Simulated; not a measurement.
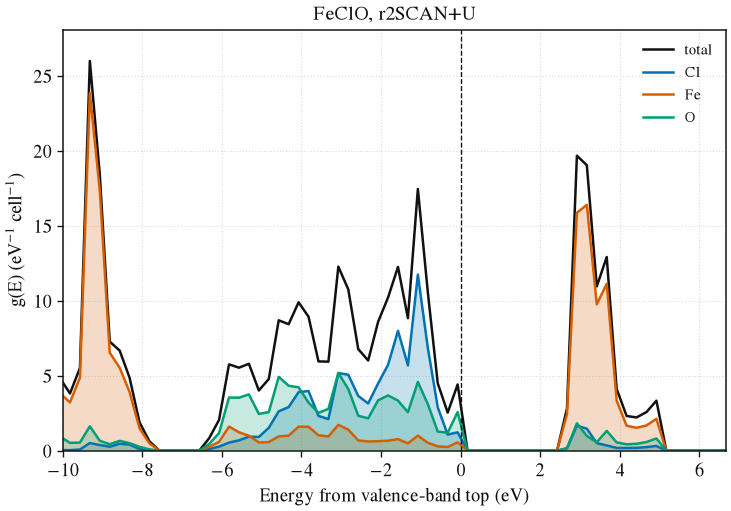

Density of states. Energies are counted from the top of the valence band. The partial curves are projected on Löwdin-orthogonalised atomic shells.

System: FeClO, space group Pmmn, 12 atoms in the cell; a = 3.71 Å, b = 3.26 Å, c = 15.12 Å, α = 90.00°, β = 90.00°, γ = 90.00°.

Method: DFT with r2SCAN, PAW plane waves, Ueff = 6.08 eV on Fe d, spin-polarised, 5×6×2 k mesh, 500 eV cutoff, Fermi-Dirac smearing of 0.1 eV.

Question: Metal or insulator, going by the density of states?

Answer: There is a gap; over the k points computed it is 2.68 eV.

Question: How wide is the upper valence band?

Answer: The upper group of valence states starts about 6.3 eV under the valence-band top, with a gap beneath it; it holds about 48 electrons a cell.

Question: Where is the tallest peak in the window, and which states make it?

Answer: The tallest peak in the window is at −9.3 eV; by projected weight it is Fe almost alone.

Gaps of Fe, Co and Ni magnets come out somewhat low on these PAW datasets. This magnetic state lies 10 meV an atom above the lowest one found. The cell is at 21 GPa in this functional.

The run behind this (12 atoms in its input) needed 1.8 min of wall time on 2 threads (processor not recorded). The program was a development build.
